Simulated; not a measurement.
# BaMn2Sb2: levels of theory

Aim: for BaMn2Sb2, compare levels of theory.

Program: an electronic-structure code. Level of theory: DFT LDA, scalar-relativistic, plane waves, PAW, and further levels as typed in the inputs. These are calculated values, not measurements.

**Experimental background.**

All values come from bulk crystals grown in Sn flux; those used in [2] were slightly Mn-deficient.

Single-crystal neutron diffraction at 6 K shows G-type antiferromagnetic order with k = (0,0,0): each Mn moment is antiparallel to its nearest Mn neighbours, both in the ab plane and along c [2]. The ordered moment is 3.83 ± 0.03 μB per Mn and points along c [2]. The anisotropy of the magnetic susceptibility had independently indicated collinear order with the same moment direction [1].

Single-crystal X-ray diffraction at room temperature gives a = 4.397 ± 0.004 Å and c = 14.33 ± 0.02 Å for the conventional cell [1]. Neutron diffraction at 6 K gives c = 14.28 Å and an Mn–Sb distance of 2.753 Å [2]. The shorter c at 6 K has the sign expected from thermal contraction.

The Néel temperature is 450 ± 5 K from the peak in the temperature derivative of the in-plane susceptibility [1], and about 441 K from the sudden rise of the (101) neutron intensity [2]. The two values rest on different criteria.

The heat capacity at 300 K is 127 J/(mol K), which the source finds consistent with the Dulong–Petit value [2]. The T³ term at low temperature gives Debye temperatures of 202 ± 1 K [1] and 207 K [2]. Both assume that this term comes from the lattice alone; any spin-wave contribution would make the true lattice value higher.

In-plane conductivity above 180 K, fitted with a constant plus a term in exp(−Δ/2k_BT), gives Δ = 0.411 eV, from which the compound is inferred to be a semiconductor [2]. This is a transport gap (the activation energy is Δ/2) and equals the band gap only if conduction is intrinsic.

The Sommerfeld coefficients disagree most: 0.01 ± 0.01 mJ/(mol K²) [1] against 6.4 ± 0.1 mJ/(mol K²), which the source ascribes to probable impurity states [2]. The first, zero within its error, is the one to compare with a gapped ideal crystal.

Sources

[1] "Antiferromagnetism in semiconducting SrMn2Sb2 and BaMn2Sb2 single crystals" (2017, arXiv:1710.05976)
[2] "Structure-Property Relationship in Layered BaMn2Sb2 and Ba2Mn3Sb2O2" (2019, arXiv:1901.01320)

The values used for the comparison:

“Structure-Property Relationship in Layered BaMn2Sb2 and Ba2Mn3Sb2O2”, 2019, arxiv:1901.01320 reports, for a bulk crystal of BaMn2Sb2: band gap 0.411 eV (from transport).

The results are compared with them further down.

## Step 1: Starting point

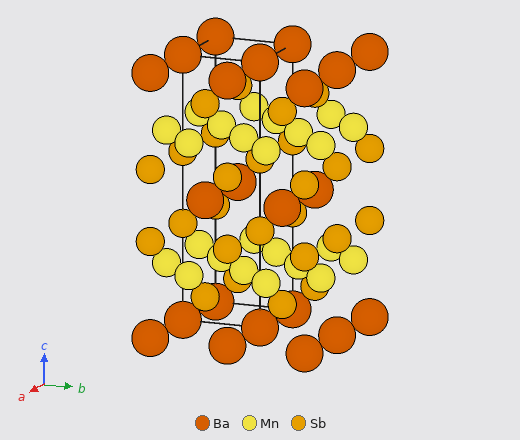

The starting structure, seen slightly off an axis (barium orange, manganese yellow, antimony amber). 2×2×1 cells are drawn. Atoms on the faces are drawn again on the opposite ones. The cell drawn here is the conventional one.

As a file:

```
CELL_PARAMETERS angstrom
-2.19850 2.19850 7.16500
2.19850 -2.19850 7.16500
2.19850 2.19850 -7.16500
ATOMIC_POSITIONS crystal
Ba 0.00000 0.00000 0.00000
Mn 0.75000 0.25000 0.50000
Mn 0.25000 0.75000 0.50000
Sb 0.36420 0.36420 0.00000
Sb 0.63580 0.63580 0.00000
```

## Step 2: Single point: BaMn2Sb2, moments +−

Input file input.yaml:

```yaml
crystal:
  lattice:
    - [-2.1985, 2.1985, 7.165]
    - [2.1985, -2.1985, 7.165]
    - [2.1985, 2.1985, -7.165]
  atoms:
    - { symbol: Ba, position: [0.0, 0.0, 0.0] }
    - { symbol: Mn, position: [0.75, 0.25, 0.5], spin: 4.0 }
    - { symbol: Mn, position: [0.25, 0.75, 0.5], spin: -4.0 }
    - { symbol: Sb, position: [0.3642, 0.3642, 0.0] }
    - { symbol: Sb, position: [0.6358, 0.6358, 0.0] }
magnetization:
  spin_polarized: true
scf:
  occupations: { method: gaussian, width: 0.01 }
output:
  forces: true
  stress: true
  populations: true
  write_density: true
  write_potential: true
  elf: true
  volumetric_format: npy
hamiltonian:
  xc: lda
kpoints:
  mp_grid: { grid: [10, 10, 10] }
```

Command:

```sh
$ dft run input.yaml --threads 2 --pin off --max-ram 6144MiB --backend cpu --events-out ev --progress --plain --runs-dir out
```

Output:

```text
Warning: RAYON_NUM_THREADS=2 ignored (pool sized by the plan → 2); use --threads N
basis.fft_grid_basis auto: the FFT boxes are laid along the combinations [[1, -1, 0], [0, 1, 0], [1, 0, 1]] of the cell's own vectors, 6.218, 7.811 and 4.397 Å long. The dense box has 45×54×30 points. Along the cell's own vectors, as sized, it would have 54×54×54, 2.16 times as many. Of the 8 symmetry operations that the crystal satisfies within crystal.symmetry.tolerance (time reversal apart; of a slab, those that keep its plane) the dense box along the cell's own vectors carries 8, and the one as laid loses 7 of those. basis.fft_grid_basis: typed keeps the cell's own vectors: state it where this run's energies or levels are differenced outside the engine with another run's, or held beside a run that keeps those vectors. Those combinations have planes normal to reciprocal vector 3, as the cell's own vectors have. Each planar average written beside output.write_density, output.write_potential has a row for each plane of the box: 30. The volumetric files lie along those combinations, not along the cell's own vectors: a cube or XSF file states them, and fields.json those of NumPy files.
Engine: dft, x86_64-unknown-linux-gnu
Pseudopotentials: kind: paw
Pseudopotential: Ba, paw, valence charge 10, recommended cutoff 420 eV (normal), Ba.paw
Pseudopotential: Mn, paw, valence charge 15, recommended cutoff 420 eV (normal), Mn.paw
Pseudopotential: Sb, paw, valence charge 15, recommended cutoff 420 eV (normal), Sb.paw
Functional definition: SPW92
  exchange = slater_x
  correlation = pw_c
Crystal: 5 atoms, lattice volume = 138.525 Å³
Basis set: ecut = 420 eV, 2751 PW (Γ), FFT grids on a1−a2, a2, a1+a3
Bands: 47, of which v1, the nominal top of the filled ones, is band 35 counted from 1 (34 counted from 0)
Symmetry: 8 space group operations
Space group: I-4m2 (ITA 119), of the structure as read, at distance tolerance 5.2e-5 Å
Magnetic group: BNS 139.538 (UNI 1198), of the structure as read, at distance tolerance 5.2e-5 Å
k-points: 102 of 1000 (time reversal used)
Non-local potential: Ba, projectors of the file, l = 0: 3, l = 1: 2, l = 2: 2, l = 3: 2
Non-local potential: Mn, projectors of the file, l = 0: 3, l = 1: 2, l = 2: 3, l = 3: 1
Non-local potential: Sb, projectors of the file, l = 0: 2, l = 1: 2, l = 2: 2, l = 3: 2
PAW form: soft (Blöchl's): semilocal exchange-correlation on the pseudo side does not see the compensation charge
PAW frozen core: Ba, regenerated for the run's functional, and the local potential with it (the file was generated under x = pbe(κ = 0.804, μ = 0.2195149727645171), c = pbe(β = 0.06672455060314922))
PAW frozen core: Mn, regenerated for the run's functional, and the local potential with it (the file was generated under x = pbe(κ = 0.804, μ = 0.2195149727645171), c = pbe(β = 0.06672455060314922))
PAW frozen core: Sb, regenerated for the run's functional, and the local potential with it (the file was generated under x = pbe(κ = 0.804, μ = 0.2195149727645171), c = pbe(β = 0.06672455060314922))
PAW one-centre angular grid: Ba, 194 points (default); XC on 64 Gauss nodes
PAW one-centre angular grid: Mn, 590 points (default); XC on 64 Gauss nodes
PAW one-centre angular grid: Sb, 590 points (default); XC on 64 Gauss nodes
Initial density: superposition of atomic densities (chi_scale 0.1, normalization cell, long waves kept (reshape's long-wave potential 0.03 eV rms))
Starting moments: Σ|m| = 8 μB on 2 of 5 sites
Starting magnetic order: antiferromagnet; an inversion exchanges its spin sublattices: spin-degenerate at every k-point
Initial wavefunctions: pseudopotential atomic-orbital guess
Functional: x = slater, c = lda
SCF iter   1: F=—  HF=-26134.340776 eV  |F-HF|=—  |Δ(HF+E_count)|=         —  Δρ=1.82e-2 (↑1.82e-2 ↓1.82e-2)  dr2=2.81e0  dr2_m=5.74e-2  M=0.000 μB ∫|m|=8.230 μB  β_m=0.30  ethr=3.10e-3  ⟨swp⟩=8.1  Hψ=43297  notcnv=0  defer=142
Mixer restart at iter 1: flushing history
preconditioner: auto → Resta (q_TF=auto, 2.435 Å⁻¹)  ε∞=6.2  [insulator: Δε(μ)=0.026 eV  Ē_g=7.795 eV  σ=0.010 eV  W_gap=0.88  n_scr=32 (ndim 8)  ℏωp=17.8 eV  f_vac=0.000  D(μ)=0.59/eV (n_scr^D=0)  ε∞_Penn≈6.2]
spin=Collinear: Resta preconditioning applied to the charge; magnetization (m = ρ↑ − ρ↓) channel mixes plain (no charge-response kernel on spin).
SCF iter   2: F=—  HF=-26134.360253 eV  |F-HF|=—  |Δ(HF+E_count)|=   1.95e-2  Δρ=1.10e-2 (↑1.10e-2 ↓1.10e-2)  dr2=1.15e0  dr2_m=9.01e-3  M=0.000 μB ∫|m|=8.158 μB  β_m=0.52  ethr=3.10e-3  ⟨swp⟩=2.3  Hψ=12537  notcnv=0  defer=1240
preconditioner: auto → Kerker (q_TF=auto, 2.435 Å⁻¹)  [metal: Δε(μ)=0.006 eV  Ē_g=7.847 eV  σ=0.010 eV  W_gap=0.33  n_scr=32 (ndim 8)  ℏωp=17.8 eV  f_vac=0.000  D(μ)=1.07/eV (n_scr^D=2)]
spin=Collinear: Kerker preconditioning applied to the charge; magnetization (m = ρ↑ − ρ↓) channel mixes plain (no charge-response kernel on spin).
SCF iter   3: F=—  HF=-26134.634665 eV  |F-HF|=—  |Δ(HF+E_count)|=   2.74e-1  Δρ=4.80e-3 (↑4.80e-3 ↓4.80e-3)  dr2=1.92e-1  dr2_m=7.67e-3  M=0.000 μB ∫|m|=8.040 μB  β_m=0.73  ethr=1.65e-3  ⟨swp⟩=3.0  Hψ=17283  notcnv=0  defer=1242
SCF iter   4: F=—  HF=-26134.690499 eV  |F-HF|=—  |Δ(HF+E_count)|=   5.58e-2  Δρ=3.19e-3 (↑3.19e-3 ↓3.19e-3)  dr2=6.30e-2  dr2_m=7.38e-3  M=0.000 μB ∫|m|=7.997 μB  β_m=0.86  ethr=2.75e-4  ⟨swp⟩=3.2  Hψ=17035  notcnv=0  defer=1200
SCF iter   5: F=—  HF=-26134.680152 eV  |F-HF|=—  |Δ(HF+E_count)|=   1.03e-2  Δρ=1.36e-3 (↑1.36e-3 ↓1.36e-3)  dr2=8.38e-3  dr2_m=1.35e-4  M=0.000 μB ∫|m|=8.029 μB  β_m=0.77  ethr=9.00e-5  ⟨swp⟩=3.0  Hψ=17578  notcnv=0  defer=1200
SCF iter   6: F=—  HF=-26134.676411 eV  |F-HF|=—  |Δ(HF+E_count)|=   3.74e-3  Δρ=6.55e-4 (↑6.55e-4 ↓6.54e-4)  dr2=1.49e-3  dr2_m=2.54e-4  M=0.000 μB ∫|m|=8.037 μB  β_m=0.88  ethr=1.20e-5  ⟨swp⟩=2.4  Hψ=16399  notcnv=0  defer=1200
SCF iter   7: F=—  HF=-26134.676360 eV  |F-HF|=—  |Δ(HF+E_count)|=   5.09e-5  Δρ=1.64e-4 (↑1.59e-4 ↓1.64e-4)  dr2=2.07e-4  dr2_m=2.41e-6  M=0.000 μB ∫|m|=8.046 μB  β_m=0.92  ethr=2.13e-6  ⟨swp⟩=2.0  Hψ=13652  notcnv=0  defer=1200
SCF iter   8: F=—  HF=-26134.676336 eV  |F-HF|=—  |Δ(HF+E_count)|=   2.46e-5  Δρ=4.29e-5 (↑3.76e-5 ↓4.29e-5)  dr2=1.21e-5  dr2_m=4.83e-7  M=0.000 μB ∫|m|=8.045 μB  β_m=0.96  ethr=2.95e-7  ⟨swp⟩=2.2  Hψ=16896  notcnv=0  defer=1200
SCF iter   9: F=—  HF=-26134.676338 eV  |F-HF|=—  |Δ(HF+E_count)|=   1.84e-6  Δρ=3.30e-5 (↑3.30e-5 ↓1.24e-5)  dr2=2.10e-6  dr2_m=1.96e-7  M=0.000 μB ∫|m|=8.045 μB  β_m=0.88  ethr=1.73e-8  ⟨swp⟩=2.0  Hψ=12883  notcnv=0  defer=1200
SCF iter  10: F=—  HF=-26134.676337 eV  |F-HF|=—  |Δ(HF+E_count)|=   1.12e-7  Δρ=2.14e-5 (↑1.63e-5 ↓2.14e-5)  dr2=1.33e-6  dr2_m=8.37e-8  M=0.000 μB ∫|m|=8.045 μB  β_m=0.72  ethr=3.00e-9  ⟨swp⟩=2.0  Hψ=16687  notcnv=0  defer=1200
SCF iter  11: F=—  HF=-26134.676337 eV  |F-HF|=—  |Δ(HF+E_count)|=   1.26e-7  Δρ=8.22e-6 (↑8.22e-6 ↓7.65e-6)  dr2=2.72e-7  dr2_m=1.03e-8  M=0.000 μB ∫|m|=8.045 μB  β_m=0.86  ethr=1.90e-9  ⟨swp⟩=2.0  Hψ=11306  notcnv=0  defer=1200
SCF iter  12: F=—  HF=-26134.676337 eV  |F-HF|=—  |Δ(HF+E_count)|=   9.13e-9  Δρ=3.11e-6 (↑1.17e-6 ↓3.11e-6)  dr2=2.08e-8  dr2_m=1.76e-9  M=0.000 μB ∫|m|=8.045 μB  β_m=0.85  ethr=3.89e-10  ⟨swp⟩=2.0  Hψ=16221  notcnv=0  defer=1200
SCF iter  13: F=-26134.676337 eV  HF=-26134.676337 eV  |F-HF|=1.39e-9  |Δ(HF+E_count)|=   3.71e-9  Δρ=5.45e-7 (↑5.45e-7 ↓3.52e-7)  dr2=1.81e-9  dr2_m=2.96e-11  M=0.000 μB ∫|m|=8.045 μB  ethr=2.98e-11  ⟨swp⟩=16.5  Hψ=83614  notcnv=0
SCF 1 converged in 13 iterations: F = -26134.676337 eV  dr2 = 1.81e-9
SCF converged after 13 iterations
Magnetization: 0.0000 μB (35.0000 up, 35.0000 down)
Absolute magnetization: 8.0514 μB (∫|ρ↑−ρ↓|, with the PAW one-centre terms)
Spin contamination: 4.0198 ħ² per cell (⟨S²⟩ above its minimum at these occupations)
Per-site moments (μB) at R_I (Å): [(2.0156609508528655e-7, 1.5130247520563653), (3.6550656378798942, 1.1305426773896188), (-3.655066663932457, 1.1305426773896188), (4.62749818047886e-7, 1.130542677389619), (4.6274981810511357e-7, 1.1305426773896188)]
Free energy (F): -26134.676337 eV
Harris-Foulkes:  -26134.676337 eV  (|F-HF|=1.39e-9)
Internal energy: -26134.676337 eV  (E = F + TS)
E sigma→0 (E₀):  -26134.676337 eV
Fermi energy:    9.809950 eV
--- Per-component energies (eV) ---
  E_band       = -992.940173
  E_kinetic    = 1189.056364
  E_local      = -9824.494277  (includes V_loc(G=0)·N_el)
  E_nonlocal   = 1300.363066
  E_hartree    = 4302.047120
  E_xc         = -663.959877
  E_vxc        = -615.436678  (∫ρ·V_xc dr)
  E_paw        = -16407.907090  (= ΣΔE_a)
  E_vpaw       = -1646.525019  (= ΣTr[D̂ρ^β])
  E_aug_tail   = -0.000026  (compensation charges beyond the density's cutoff)
  E_ewald      = -6031.949687
  E_core_change = 2.168069  (= ΣΔE_core)
  E_smearing   = -0.000000  (= −TS)
  E_closure    = -0.000000  (closes the sum)
  Σ components = -26134.676337   (vs F -26134.676337, Δ=0.00e0)
--- Forces (eV/Å), atoms counted from 1 ---
  atom   1  Ba    -0.00000000     0.00000000     0.00000000
  atom   2  Mn     0.00000000     0.00000000     0.00000000
  atom   3  Mn    -0.00000000     0.00000000     0.00000000
  atom   4  Sb    -0.00000000     0.00000000    -0.72825167
  atom   5  Sb     0.00000000     0.00000000     0.72825167
  max |Σ_I F_I| component: 1.11e-16 eV/Å
--- Stress (GPa, compression-positive) ---
       -6.201591       0.000000      -0.000000
        0.000000      -6.201591       0.000000
       -0.000000       0.000000      -6.312936
  P = ⅓ Tr σ = -6.2387 GPa (-62.387 kbar)
--- Band table (eV; the first three rows and the last of 204) ---
  k-point 0 ↑: bands = ["-70.5793", "-66.8199", "-39.7330", "-39.6634", "-39.6634", "-36.0405", "-36.0157", "-36.0157", "-18.6427", "-18.4620", "-18.4620", "-18.4580", "-18.4559", "-18.4554", "-18.4554", "-18.4403", "-18.4393", "-18.4390", "-18.4326", "-3.8462", "-3.6865", "-3.6865", "-0.4542", "0.9111", "5.1730", "6.7299", "6.7299", "6.7446", "7.2476", "7.5066", "8.1046", "8.1046", "9.5580", "9.5580", "9.7478", "10.1109", "10.1597", "10.8560", "11.6277", "11.8585", "11.9172", "11.9172", "12.9394", "13.3018", "13.6500", "13.8315", "13.8315"]
  k-point 1 ↑: bands = ["-70.5793", "-66.8199", "-39.7330", "-39.6634", "-39.6634", "-36.0405", "-36.0157", "-36.0157", "-18.6412", "-18.4620", "-18.4612", "-18.4574", "-18.4556", "-18.4552", "-18.4547", "-18.4403", "-18.4392", "-18.4391", "-18.4323", "-3.8287", "-3.7349", "-3.7141", "-0.3211", "0.8993", "5.3342", "6.5900", "6.7363", "6.8034", "7.1633", "7.4545", "7.8796", "8.0728", "9.1812", "9.1912", "9.7222", "10.2220", "10.3843", "10.8591", "11.3326", "11.6873", "12.0674", "12.4423", "13.1405", "13.3534", "13.4817", "13.8813", "14.0873"]
  k-point 2 ↑: bands = ["-70.5793", "-66.8199", "-39.7329", "-39.6635", "-39.6634", "-36.0405", "-36.0159", "-36.0158", "-18.6369", "-18.4620", "-18.4608", "-18.4559", "-18.4553", "-18.4543", "-18.4535", "-18.4398", "-18.4391", "-18.4379", "-18.4317", "-3.8360", "-3.7862", "-3.7851", "0.0071", "0.8897", "5.6372", "6.3099", "6.6564", "6.7894", "6.9385", "7.4045", "7.7350", "7.9071", "8.6582", "8.7288", "9.6580", "10.2090", "10.5286", "10.8512", "11.0122", "11.6859", "12.3817", "12.5052", "13.1272", "13.2008", "13.4535", "14.2046", "14.7093"]
  k-point 101 ↓: bands = ["-70.5793", "-66.8199", "-39.7330", "-39.6634", "-39.6634", "-36.0405", "-36.0157", "-36.0157", "-18.6427", "-18.4622", "-18.4622", "-18.4578", "-18.4561", "-18.4551", "-18.4551", "-18.4400", "-18.4393", "-18.4392", "-18.4325", "-3.8680", "-3.6865", "-3.6865", "-0.0132", "0.3331", "6.0432", "6.3564", "6.6871", "6.6871", "7.2480", "8.0020", "8.1931", "8.1931", "8.3724", "9.5720", "9.5720", "9.9333", "10.0246", "10.8576", "11.0705", "11.8023", "11.8023", "12.7110", "13.4705", "13.6317", "13.8036", "14.3591", "14.3882"]
--- Löwdin populations: 5 sites ---
  site symbol       q [e]    m [muB]
     0     Ba      8.4286     0.0000
     1     Mn     14.3513     3.8833
     2     Mn     14.3513    -3.8833
     3     Sb     16.0717     0.0000
     4     Sb     16.0717     0.0000
  spilling = 0.010362 (of n_electrons = 70.000000)
```

It took 1.7 min on 2 threads of Intel Xeon Platinum 8259CL at 2.50GHz (Skylake/Cascade Lake), shared host; peak memory 1.2 GiB.

Per atom:

```tsv
atom	moment in the atom's sphere (μB)	Löwdin electrons
Ba1	0.00	8.43
Mn2	3.66	14.35
Mn3	-3.66	14.35
Sb4	0.00	16.07
Sb5	0.00	16.07
```

The Löwdin counts miss 0.73 of the 70 electrons, which the atomic orbitals do not span, so they are no charges.

Axes a, b and c in the maps are those of this run's conventional cell (a, b, c = 4.397, 4.397, 14.330 Å).

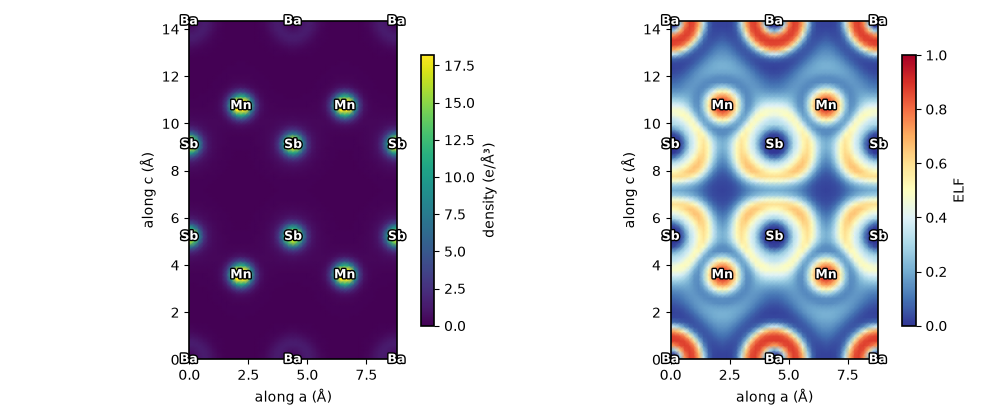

Density (left) and ELF (right) in a lattice plane of the grid's cell (edges 4.40 and 14.33 Å, at 0.000 of the third edge), which holds Ba and Mn and Sb. Only atoms in the plane are labelled; the density scale stops at 18.20 e/Å³. Both are smooth fields of the valence electrons: close to the nuclei they are not physical.

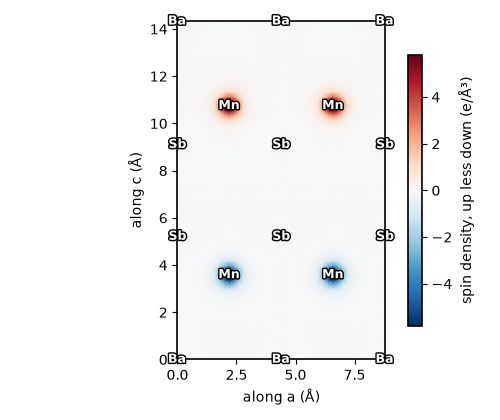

Spin density in a lattice plane of the grid's cell (edges 4.40 and 14.33 Å, at 0.000 of the third edge), which holds Ba and Mn and Sb.

Outside the cores ELF peaks at 0.66 beside Sb, off the lines to its neighbours, 1.4 Å from Sb.

## Step 3: Single point: PBEsol

Edit input.yaml of step 2 so:

```diff
@@ -19,8 +19,4 @@
   populations: true
-  write_density: true
-  write_potential: true
-  elf: true
-  volumetric_format: npy
 hamiltonian:
-  xc: lda
+  xc: pbesol
 kpoints:
```

Command:

```sh
$ dft run input.yaml --threads 2 --pin off --max-ram 6144MiB --backend cpu --events-out ev --progress --plain --runs-dir out
```

Output (excerpt; [...] marks lines left out):

```text
Warning: RAYON_NUM_THREADS=2 ignored (pool sized by the plan → 2); use --threads N
[...]
Pseudopotentials: kind: paw
Pseudopotential: Ba, paw, valence charge 10, recommended cutoff 420 eV (normal), Ba.paw
Pseudopotential: Mn, paw, valence charge 15, recommended cutoff 420 eV (normal), Mn.paw
Pseudopotential: Sb, paw, valence charge 15, recommended cutoff 420 eV (normal), Sb.paw
Functional definition: PBEsol
[...]
Crystal: 5 atoms, lattice volume = 138.525 Å³
Basis set: ecut = 420 eV, 2751 PW (Γ), FFT grids on a1+a3, a2+a3, a3, exchange–correlation on 60×60×108 points (8 copies of the dense FFT grid, shifted against one another)
Bands: 47, of which v1, the nominal top of the filled ones, is band 35 counted from 1 (34 counted from 0)
Symmetry: 8 space group operations
Space group: I-4m2 (ITA 119), of the structure as read, at distance tolerance 5.2e-5 Å
[...]
Free energy (F): -26417.911653 eV
[...]
E sigma→0 (E₀):  -26417.911653 eV
Fermi energy:    10.011982 eV
[...]
--- Forces (eV/Å), atoms counted from 1 ---
  atom   1  Ba     0.00000000     0.00000000     0.00000000
  atom   2  Mn     0.00000000     0.00000000     0.00000000
  atom   3  Mn    -0.00000000     0.00000000     0.00000000
  atom   4  Sb    -0.00000000     0.00000000    -0.41848088
  atom   5  Sb     0.00000000     0.00000000     0.41848088
[...]
--- Stress (GPa, compression-positive) ---
       -3.746038       0.000000      -0.000000
        0.000000      -3.746038       0.000000
       -0.000000       0.000000      -3.962649
  P = ⅓ Tr σ = -3.8182 GPa (-38.182 kbar)
--- Band table (eV; the first three rows and the last of 204) ---
[...]
--- Löwdin populations: 5 sites ---
  site symbol       q [e]    m [muB]
     0     Ba      8.4293    -0.0000
     1     Mn     14.3120     3.9959
     2     Mn     14.3120    -3.9959
     3     Sb     16.1024    -0.0000
     4     Sb     16.1024    -0.0000
  spilling = 0.010599 (of n_electrons = 70.000000)
```

Run time: 91 s. Hardware: 2 threads of Intel Xeon Platinum 8259CL at 2.50GHz (Skylake/Cascade Lake), shared host; peak memory 1.2 GiB.

Site by site:

```tsv
atom	moment in the atom's sphere (μB)	Löwdin electrons
Ba1	0.00	8.43
Mn2	3.76	14.31
Mn3	-3.76	14.31
Sb4	0.00	16.10
Sb5	0.00	16.10
```

The Löwdin counts miss 0.74 of the 70 electrons, which the atomic orbitals do not span, so they are no charges.

[end of part 1 of 2]
